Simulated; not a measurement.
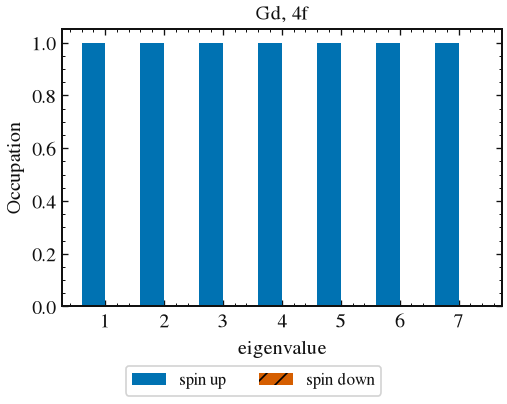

Eigenvalues of the local occupation matrix of the f shell (Löwdin-orthogonalised atomic projectors).

Structure: GdTiGe, space group I4/mmm, 6 atoms in the cell, GdTiGe type; a = 8.27 Å, b = 8.27 Å, c = 8.27 Å, α = 151.46°, β = 151.46°, γ = 40.81°.

Level of theory: DFT PBE+U, scalar-relativistic, plane waves, PAW, Ueff = 6 eV on Gd f, spin-polarised, 8×8×8 k mesh, 420 eV cutoff, Gaussian smearing of 0.05 eV.

Question: How many states of the shell are filled, counting eigenvalues over 0.6?

Answer: Counting eigenvalues over 0.6 as filled, Gd has 7 filled f states (f⁷), 7 up and 0 down; the eigenvalues sum to 7.0.

The atoms aren't at rest in this cell (largest force 0.8 eV/Å), so the relaxed material can differ. The k mesh is coarse for this system. Spin-orbit coupling is left out, which matters for Gd. Open shells can settle in several states, and this one need not be the lowest.

Cost: a run of the PBE+U single point behind this (6 atoms in its input) took 21 s of wall time on 4 threads of Arm Neoverse V1, with a peak memory of 1.3 GiB. The host was shared, and the program was a development build.
